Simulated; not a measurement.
# The crystal structure of TiBrO

TiBrO in the orthorhombic space group Pmmn, a = 3.344 Å, b = 4.026 Å and c = 8.153 Å. The picture shows the structure after relaxing cell and atoms with PBEsol.

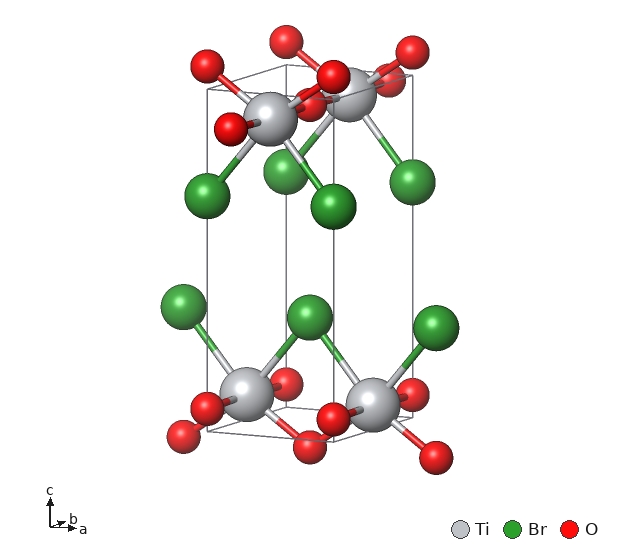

Thin lines mark the conventional cell. Atoms beyond the cell are drawn where they complete the neighbours of those inside.

**By how many Br or O atoms is Ti surrounded, and in which shape?** Four O and two Br, at the corners of a distorted octahedron, four at 2.01–2.02 Å and two at 2.58 Å.

**And seen from Br: to which atoms is it bound?** To two Ti.

Measured cost: 6 s on 1 × NVIDIA GB200 with 16 threads of Arm Neoverse V2, shared host (cell relaxation, PBEsol, TiBrO, 6 atoms, k-mesh 10×8×4, cutoff 420 eV).
